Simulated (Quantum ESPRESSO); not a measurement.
# Infrared and Raman spectrum of CH₄ from first principles

CH₄ in the cubic space group I4̄3m, a = 4.219 Å. The modes were computed with LDA in Quantum ESPRESSO (a plane-wave cutoff of 1007 eV and 8 × 8 × 8 k-points), at the computed lattice constants. Each line is drawn with a width of 10 cm⁻¹, chosen for the plot; the lines are those of transverse modes, and the longitudinal ones of polar modes lie higher.

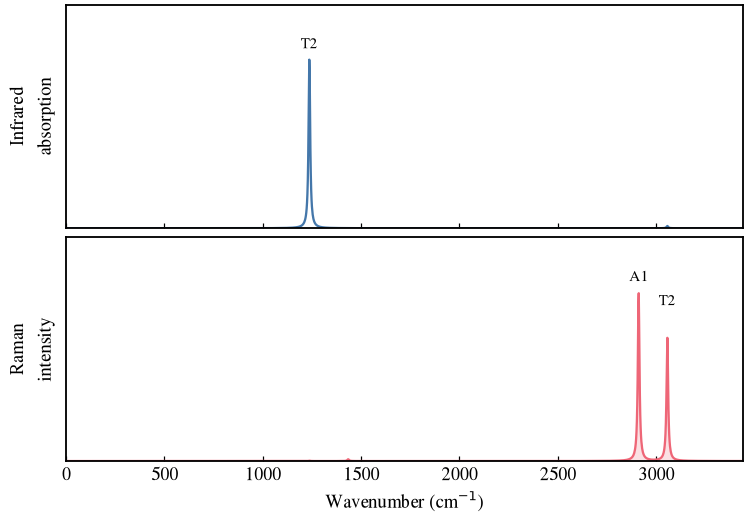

The primitive cell has five atoms, so there are 12 optical modes at the zone centre; they fall on five frequencies. The strongest infrared line is the T2 one at 1236.8 cm⁻¹. The strongest Raman line is the A1 one at 2910.7 cm⁻¹. The crystal lacks a centre of inversion, which lets a mode appear in both spectra: 3056 cm⁻¹. The mode at 219 cm⁻¹ has next to no strength in either spectrum.

| frequency (cm⁻¹) | modes | symmetry | infrared (strongest = 100) | Raman (strongest = 100) |
| --- | --- | --- | --- | --- |
| 218.6 | 3 | T1 | 0 | 0 |
| 1236.8 | 3 | T2 | 100 | 0.2 |
| 1434.2 | 2 | E | 0 | 1.1 |
| 2910.7 | 1 | A1 | 0 | 100 |
| 3056.5 | 3 | T2 | 1.3 | 73 |

The run says nothing on whether this crystal structure is the stable one.

Wall times in the study that this comes from, which may hold more runs than are used here (LDA, H4C, 5 atoms, k-mesh 8×8×8, cutoff 74 Ry), on shared hosts:

| program | run | hardware | wall time |
| --- | --- | --- | --- |
| Quantum ESPRESSO's pw.x | SCF | 4 MPI ranks of Arm Neoverse V2 | 3.6 s |
| Quantum ESPRESSO's ph.x | phonons by linear response | 4 MPI ranks of Arm Neoverse V2 | 1.9 min |
| Quantum ESPRESSO's dynmat.x | zone-centre modes, IR and Raman | 1 thread of Arm Neoverse V2 | 0.46 s |

Each time is that of one step. Some steps read the files of earlier runs, which need not all be listed here.

[This study's Quantum ESPRESSO runs used a patched development version (8.0dev).]
